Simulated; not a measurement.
# B₃H (quintet): correlated methods under varied settings

What do other methods and options give for B₃H (quintet) at this geometry, and how long do they take?

Method: the settings change from run to run; program: unnamed code, Gaussian basis.

25 further runs of the same task are left out: 9 that didn't finish, 16 set aside as unsound or not needed.

## (1) The geometry

The geometry is a PBE0/def2-TZVP stationary point (not a proven minimum) of the parent state, kept for this charge and spin.

4 atoms, charge 0, spin multiplicity 5.

Atoms are counted from 1 here; the program's logs count them from 0.

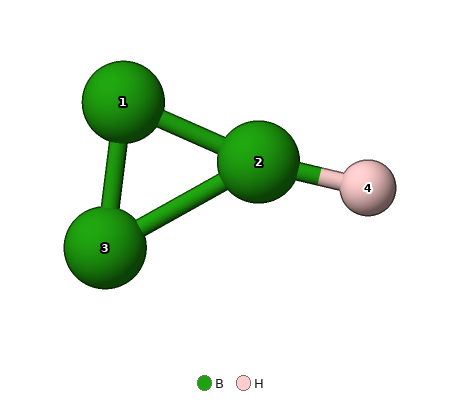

The structure; boron green, hydrogen pink; atoms are numbered from 1 in the order of the file.

## (2) BCCD(T) on UHF/STO-3G

File in.yaml:

```yaml
crystal:
  periodic: [false, false, false]
  atoms:
    - {symbol: B, position_ang: [0.000000, -0.796508, -0.346642]}
    - {symbol: B, position_ang: [0.000000, 0.061998, 0.950518]}
    - {symbol: B, position_ang: [0.000000, 0.685766, -0.794078]}
    - {symbol: H, position_ang: [0.000000, 0.522819, 2.040076]}
basis:
  gaussian: {orbitals: STO-3G}
magnetization: {spin_polarized: true, initial_magnetization: 4}
correlation: {method: bccd_t, electrons: valence}
scf: {omitted_lower_state_checks: [cluster_reference]}
```

Run with:

```console
$ dft run in.yaml --threads 1 --pin off --events-out ev --progress --plain --max-ram 2393MiB
```

Standard output, cut to the lines that bear on the results:

```text
Functional definition: HF
  name "HF"
  cite "Fock, Z. Phys. 61, 126 (1930) doi:10.1007/BF01340294"
  parent pbe
[...]
208 factors; integrals over basis functions are off by at most 1.6e-4 eV
[...]
mean field -1995.88848037 eV, -73.3475487919 hartree, gradient 1.1e-6 eV, S^2 6.009054; 5 other end points of the search recorded, 0 dependent functions left out
3 core orbitals not correlated: weight in the atoms' cores, before any rotation towards them, 1.000 or more for the frozen orbitals, at most 0.000 for the correlated occupied ones
reference -1995.88848037 eV, -73.3475487919 hartree; 7, 3 occupied and 6, 10 virtual orbitals, 208 factors
second order -2.10512223 eV of doubles, -0.00000000 eV of singles
cycle   1  -2.61784374 eV  change   -5.1e-1 eV  update   6.9e-2
[...]
cycle  13  -2.92642708 eV  change    1.0e-5 eV  update   9.3e-6
perturbative correction -0.09101624 eV, -0.0033447853 hartree
Total energy: -1998.90592370 eV, -73.4584377888 hartree
Checks for a lower state left out: cluster_reference
```

It took 0.27 s on 1 thread of Arm Neoverse V2, shared host.

From the report: ⟨S²⟩ of the determinant 6.009 (pure quintet: 6.00); correlation -3.0174 eV; largest double amplitude 0.07.

## (3) MP2 on ROHF/cc-pVDZ

File in.yaml:

```yaml
crystal:
  periodic: [false, false, false]
  atoms:
    - {symbol: B, position_ang: [0.000000, -0.796508, -0.346642]}
    - {symbol: B, position_ang: [0.000000, 0.061998, 0.950518]}
    - {symbol: B, position_ang: [0.000000, 0.685766, -0.794078]}
    - {symbol: H, position_ang: [0.000000, 0.522819, 2.040076]}
basis:
  gaussian: {orbitals: cc-pVDZ}
magnetization: {spin_polarized: false, initial_magnetization: 4}
correlation: {method: mp2, electrons: all}
accuracy: high
scf: {lower_state_search: off}
```

Same command.

Standard output, cut to the lines that bear on the results:

```text
Functional definition: HF
  name "HF"
  cite "Fock, Z. Phys. 61, 126 (1930) doi:10.1007/BF01340294"
  parent pbe
[...]
1029 factors; integrals over basis functions are off by at most 2.5e-9 eV
[...]
mean field -2023.47245714 eV, -74.3612412411 hartree, gradient 2.8e-8 eV, S^2 6.000000; 0 other end points of the search recorded, 0 dependent functions left out
reference -2023.47245714 eV, -74.3612412411 hartree; 10, 6 occupied and 37, 41 virtual orbitals, 1029 factors
second order -4.55399146 eV of doubles, -0.04949780 eV of singles
Total energy: -2028.07594640 eV, -74.5304163511 hartree
Checks for a lower state left out: stability, starts, cluster_reference, orbital_swaps, neighbouring_geometries, increment
```

Wall time 0.42 s (1 thread of Arm Neoverse V2, shared host).

## (4) CCSD/cc-pVDZ

in.yaml: that of step 3 with these lines changed.

```diff
@@ -10,4 +10,4 @@
 magnetization: {spin_polarized: false, initial_magnetization: 4}
-correlation: {method: mp2, electrons: all}
-accuracy: high
-scf: {lower_state_search: off}
+hamiltonian: {xc: {name: PBE0}}
+correlation: {method: ccsd, electrons: outside_noble_gas, diis_vectors: 1}
+output: {forces: true}
```

The command is unchanged.

Standard output, cut to the lines that bear on the results:

```text
Functional definition: PBE0
  name "PBE0"
  cite "Adamo & Barone, J. Chem. Phys. 110, 6158 (1999) doi:10.1063/1.478522"
  cite "Perdew, Burke & Ernzerhof, Phys. Rev. Lett. 77, 3865 (1996) doi:10.1103/PhysRevLett.77.3865"
  parent pbe
[...]
441 factors; integrals over basis functions are off by at most 8.9e-4 eV
[...]
mean field -2033.09472536 eV, -74.7148530759 hartree, gradient 6.0e-6 eV, S^2 6.000000; 4 other end points of the search recorded, 0 dependent functions left out
[...]
3 core orbitals not correlated: weight in the atoms' cores, before any rotation towards them, 1.000 or more for the frozen orbitals, at most 0.000 for the correlated occupied ones
reference -2023.22128411 eV, -74.3520108024 hartree; 7, 3 occupied and 37, 41 virtual orbitals, 441 factors
second order -4.68153025 eV of doubles, -0.18875633 eV of singles
cycle   1  -5.35444561 eV  change   -4.8e-1 eV  update   6.3e-2
[...]
cycle  26  -5.58410335 eV  change   -1.5e-7 eV  update   3.3e-7
[...]
Total energy: -2028.80538746 eV, -74.5572228154 hartree
Atom 0 at     0.000000    -0.796508    -0.346642 Å, force     0.000000    -5.337535    -0.213623 eV/Å
Atom 1 at     0.000000     0.061998     0.950518 Å, force     0.000000     0.522365     0.935403 eV/Å
Atom 2 at     0.000000     0.685766    -0.794078 Å, force     0.000000     4.395308    -0.845191 eV/Å
Atom 3 at     0.000000     0.522819     2.040076 Å, force    -0.000000     0.419862     0.123410 eV/Å
Dipole moment:    -0.000000     0.114651     0.166626 e Å
```

It took 4.8 s on 1 thread of Arm Neoverse V2, shared host.

From the report: correlation -5.5841 eV; T1 0.019; largest double amplitude 0.04. The orbitals are Kohn-Sham ones, so correlation energy and T1 don't compare with those on Hartree-Fock orbitals.

## (5) CCSD on UHF/def2-SVP

File in.yaml:

```yaml
crystal:
  periodic: [false, false, false]
  atoms:
    - {symbol: B, position_ang: [0.000000, -0.796508, -0.346642]}
    - {symbol: B, position_ang: [0.000000, 0.061998, 0.950518]}
    - {symbol: B, position_ang: [0.000000, 0.685766, -0.794078]}
    - {symbol: H, position_ang: [0.000000, 0.522819, 2.040076]}
basis:
  gaussian: {orbitals: def2-SVP}
magnetization: {spin_polarized: true, initial_magnetization: 4}
correlation: {method: ccsd, electrons: outside_noble_gas}
```

Launched as before.

Standard output, cut to the lines that bear on the results:

```text
Functional definition: HF
  name "HF"
  cite "Fock, Z. Phys. 61, 126 (1930) doi:10.1007/BF01340294"
  parent pbe
[...]
485 factors; integrals over basis functions are off by at most 1.0e-3 eV
[...]
mean field -2021.74155697 eV, -74.2976318330 hartree, gradient 2.9e-6 eV, S^2 6.008928; 14 other end points of the search recorded, 0 dependent functions left out
determinant -2021.74155697 eV, -74.2976318330 hartree, with singles and doubles -2027.11257076 eV, -74.4950129493 hartree
determinant -2020.65191160 eV, -74.2575881042 hartree, with singles and doubles -2026.05820067 eV, -74.4562655630 hartree
determinant -2020.04547058 eV, -74.2353018079 hartree, with singles and doubles -2025.65280886 eV, -74.4413676888 hartree
determinant -2019.72363426 eV, -74.2234745411 hartree, with singles and doubles -2025.13373745 eV, -74.4222921663 hartree
determinant -2019.30148061 eV, -74.2079606808 hartree, with singles and doubles -2024.51337010 eV, -74.3994940868 hartree
determinant -2019.14494332 eV, -74.2022080413 hartree, with singles and doubles -2024.54454977 eV, -74.4006399185 hartree
3 core orbitals not correlated: weight in the atoms' cores, before any rotation towards them, 1.000 or more for the frozen orbitals, at most 0.000 for the correlated occupied ones
reference -2021.74155697 eV, -74.2976318330 hartree; 7, 3 occupied and 37, 41 virtual orbitals, 485 factors
second order -4.47349021 eV of doubles, -0.00000000 eV of singles
cycle   1  -5.37133571 eV  change   -3.2e-4 eV  update   2.4e-3
[...]
cycle   9  -5.37273420 eV  change    7.4e-6 eV  update   1.1e-5
Total energy: -2027.11429117 eV, -74.4950761729 hartree
```

It took 3.7 s on 1 thread of Arm Neoverse V2, shared host.

From the report: ⟨S²⟩ of the determinant 6.009 (pure quintet: 6.00); correlation -5.3727 eV; T1 0.029; largest double amplitude 0.04.

## (6) CCSD(T)/cc-pVDZ

in.yaml: that of step 5 with these lines changed.

```diff
@@ -8,4 +8,7 @@
 basis:
-  gaussian: {orbitals: def2-SVP}
+  gaussian: {orbitals: cc-pVDZ}
 magnetization: {spin_polarized: true, initial_magnetization: 4}
-correlation: {method: ccsd, electrons: outside_noble_gas}
+hamiltonian: {xc: {name: PBE0}}
+correlation: {method: ccsd_t, electrons: all}
+accuracy: high
+output: {forces: true}
```

Same command.

Standard output, cut to the lines that bear on the results:

```text
Functional definition: PBE0
  name "PBE0"
  cite "Adamo & Barone, J. Chem. Phys. 110, 6158 (1999) doi:10.1063/1.478522"
  cite "Perdew, Burke & Ernzerhof, Phys. Rev. Lett. 77, 3865 (1996) doi:10.1103/PhysRevLett.77.3865"
  parent pbe
[...]
1029 factors; integrals over basis functions are off by at most 2.5e-9 eV
[...]
mean field -2033.12684326 eV, -74.7160333870 hartree, gradient 3.7e-8 eV, S^2 6.003446; 4 other end points of the search recorded, 0 dependent functions left out
reference -2023.29317941 eV, -74.3546529058 hartree; 10, 6 occupied and 37, 41 virtual orbitals, 1029 factors
second order -4.79518489 eV of doubles, -0.17721668 eV of singles
cycle   1  -5.45265134 eV  change   -4.8e-1 eV  update   6.3e-2
[...]
cycle  28  -5.68235826 eV  change   9.6e-10 eV  update   1.1e-9
perturbative correction -0.24560677 eV, -0.0090258825 hartree
[...]
Total energy: -2029.22114444 eV, -74.5725016027 hartree
Atom 0 at     0.000000    -0.796508    -0.346642 Å, force    -0.000000    -5.459625    -0.226242 eV/Å
Atom 1 at     0.000000     0.061998     0.950518 Å, force    -0.000000     0.549794     0.918970 eV/Å
Atom 2 at     0.000000     0.685766    -0.794078 Å, force     0.000000     4.478937    -0.843531 eV/Å
Atom 3 at     0.000000     0.522819     2.040076 Å, force     0.000000     0.430894     0.150804 eV/Å
Dipole moment:     0.000000     0.102329     0.165522 e Å
```

It took 27 s on 1 thread of Arm Neoverse V2, shared host; peak memory 0.34 GiB.

From the report: ⟨S²⟩ of the determinant 6.003 (pure quintet: 6.00); correlation -5.9280 eV; T1 0.013; largest double amplitude 0.04. The orbitals are Kohn-Sham ones, so correlation energy and T1 don't compare with those on Hartree-Fock orbitals.

## (7) CCSD(T) on UHF/6-31++G**

in.yaml: that of step 6 with these lines changed.

```diff
@@ -8,7 +8,8 @@
 basis:
-  gaussian: {orbitals: cc-pVDZ}
+  gaussian: {orbitals: "6-31++G**"}
 magnetization: {spin_polarized: true, initial_magnetization: 4}
-hamiltonian: {xc: {name: PBE0}}
-correlation: {method: ccsd_t, electrons: all}
+hamiltonian: {pseudopotentials: {relativity: none}}
+correlation: {method: ccsd_t, electrons: outside_noble_gas, diis_vectors: 1}
 accuracy: high
+scf: {lower_state_search: full}
 output: {forces: true}
```

Launched as before.

Standard output, cut to the lines that bear on the results:

```text
Functional definition: HF
  name "HF"
  cite "Fock, Z. Phys. 61, 126 (1930) doi:10.1007/BF01340294"
  parent pbe
[...]
1236 factors; integrals over basis functions are off by at most 3.2e-9 eV
[...]
mean field -2023.46229775 eV, -74.3608678905 hartree, gradient 4.2e-8 eV, S^2 6.009945; 14 other end points of the search recorded, 0 dependent functions left out
determinant -2023.46229775 eV, -74.3608678905 hartree, with singles and doubles -2028.90751072 eV, -74.5609757760 hartree
determinant -2022.23935543 eV, -74.3159255892 hartree, with singles and doubles -2027.72736827 eV, -74.5176063410 hartree
determinant -2021.73625982 eV, -74.2974371665 hartree, with singles and doubles -2027.40884328 eV, -74.5059007636 hartree
determinant -2021.44574601 eV, -74.2867609808 hartree, with singles and doubles -2026.92321398 eV, -74.4880542160 hartree
[...]
3 core orbitals not correlated: weight in the atoms' cores, before any rotation towards them, 1.000 or more for the frozen orbitals, at most 0.000 for the correlated occupied ones
reference -2023.46229775 eV, -74.3608678905 hartree; 7, 3 occupied and 53, 57 virtual orbitals, 1236 factors
second order -4.58592939 eV of doubles, -0.00000000 eV of singles
cycle   1  -5.42295385 eV  change   -2.2e-1 eV  update   2.3e-2
[...]
cycle  54  -5.45235999 eV  change  -6.3e-10 eV  update  8.4e-10
perturbative correction -0.24918524 eV, -0.0091573886 hartree
[...]
Total energy: -2029.16384298 eV, -74.5703958128 hartree
Atom 0 at     0.000000    -0.796508    -0.346642 Å, force     0.000000    -4.545542     0.115207 eV/Å
Atom 1 at     0.000000     0.061998     0.950518 Å, force    -0.000000     0.488511     0.664738 eV/Å
Atom 2 at     0.000000     0.685766    -0.794078 Å, force    -0.000000     3.829680    -0.484308 eV/Å
Atom 3 at     0.000000     0.522819     2.040076 Å, force     0.000000     0.227351    -0.295637 eV/Å
Dipole moment:     0.000000     0.109146     0.173141 e Å
```

Wall time 35 s (1 thread of Arm Neoverse V2, shared host); peak memory 0.55 GiB.

From the report: ⟨S²⟩ of the determinant 6.010 (pure quintet: 6.00); correlation -5.7015 eV; T1 0.030; largest double amplitude 0.04.

## (8) All runs side by side

Where basis and cores are those of an earlier UCCSDT(Q)/cc-pVDZ run (-2029.1487 eV), and the state is the same kind, the miss against it is given.

```csv
level,correlated,functions,energy (eV),from UCCSDT(Q) (meV),time
BCCD(T) on UHF/STO-3G,valence,16,-1998.9059,,0.27 s
MP2 on ROHF/cc-pVDZ,all,47,-2028.0759,,0.42 s
CCSD/cc-pVDZ (on PBE0 orbitals),outside noble gas,47,-2028.8054,343.3,4.8 s
CCSD on UHF/def2-SVP,outside noble gas,47,-2027.1143,,3.7 s
CCSD(T)/cc-pVDZ (on PBE0 orbitals),all,47,-2029.2211,,27 s
CCSD(T) on UHF/6-31++G**,outside noble gas,63,-2029.1638,,35 s
```

## (9) What came out

| quantity | value |
| --- | --- |
| runs | 6 |
| quickest | BCCD(T) on UHF/STO-3G, 0.27 s |
| slowest | CCSD(T) on UHF/6-31++G**, 35 s |

Total energies in different bases, with other cores or another treatment of relativity can't be set against each other. CCSD(T) on UHF/6-31++G** took 130 times as long as BCCD(T) on UHF/STO-3G; the jobs differ in more than the method. Cores frozen from Kohn-Sham orbitals shift the total energy.
